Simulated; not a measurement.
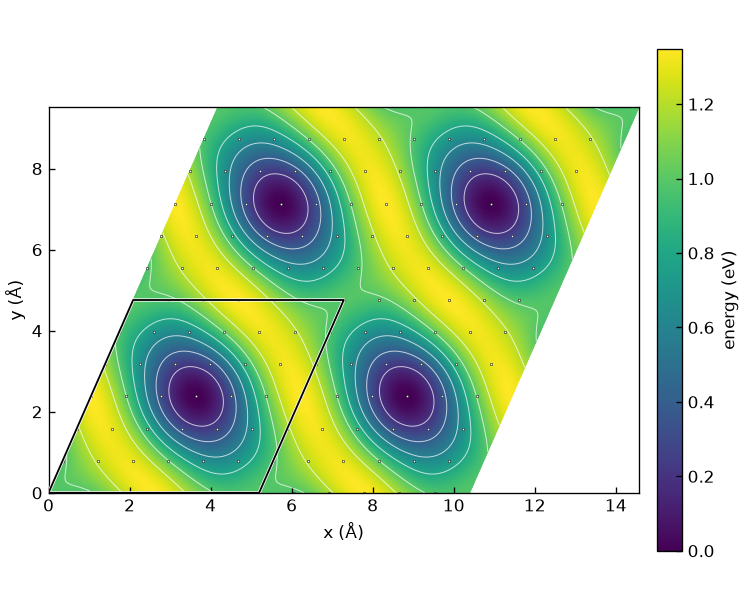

Cl on a Ti₃Tl(110) slab cut from the I4/mmm phase, its upper half relaxed before the scan (8 atoms of substrate and one adsorbate in a 1 × 1 cell). 
- Cl is moved over the surface cell at a fixed height above a rigid substrate; the origin of the map has the adsorbate above Tl8; the height is held at 2.50 Å.
- Places are given modulo a cell vector. The map is drawn in real space over the plane of the surface.
- The scan uses a 6 × 6 grid; 13 points were computed and 23 follow by symmetry.
- All energies are given in eV relative to the lowest grid point.
- The runs have no spin polarisation, so an open-shell adsorbate far from the surface lies too high. With one adsorbate in each 1 × 1 cell, its nearest image is 5.2 Å away, so neighbouring adsorbates interact. At a fixed height the lowest place need not be the adsorption site.
- This map comes from DFT PBE+D3(BJ), scalar-relativistic, plane waves, PAW. Settings: cutoff 420 eV, k-mesh 6×6×1, gaussian smearing 0.1 eV, no spin polarisation.

In the figure: a smooth colour map with a few white contour lines, dots at the grid points, the outline of one cell of the 2 × 2 shown. Between grid points the surface is interpolated.

The lowest grid point is at the top site over a surface Ti atom, (3/6, 3/6) of the cell vectors. It is the only kind of minimum in the scanned range. The highest grid point, a fourfold hollow (Ti–Ti–Tl–Tl) over a second-layer Ti atom, (0/6, 3/6) of the cell vectors, lies 1.35 eV above the lowest. On the interpolated surface the easiest way out of the lowest well to its copy in the next cell or period passes a barrier of about 0.99 eV. At the lowest point the adsorbate has 1 Ti at 2.64 Å as nearest neighbours, at the highest 2 Ti at 3.71 Å and 2 Tl at 3.61 Å.

The scan is repeated with another setting: the height is held at 3.30 Å; all else is set up alike.

**What will the new map look like?**

The lowest place stays at the top site over a surface Ti atom, (3/6, 3/6) of the cell vectors. The span from the lowest to the highest grid point shrinks from 1.35 to 0.50 eV. The easiest pass out of the lowest well goes from about 0.99 to about 0.18 eV on the interpolated surfaces.

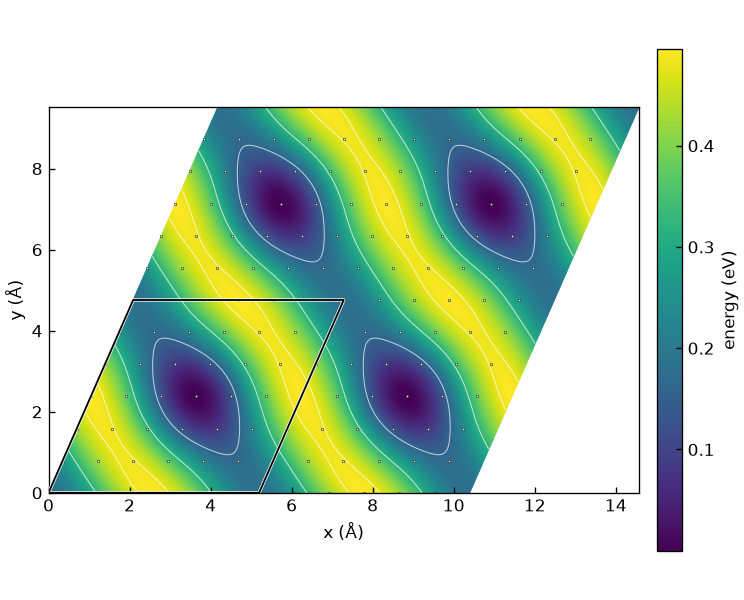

The map after the change, on a colour scale of its own. Drawn: a smooth colour map with a few white contour lines, dots at the grid points, the outline of one cell of the 2 × 2 shown. Between grid points the surface is interpolated.

Of two timed runs behind this (inputs of 9 atoms), the shorter took 14 min of wall time and the longer 43 min, on one thread of Arm Neoverse V1. Launch command: `dft run input.yaml --threads 1 --pin off --max-ram 3072MiB --backend cpu --events-out ev --progress --plain --runs-dir out`. The hosts were shared, so the times are rough. The program was a development build.
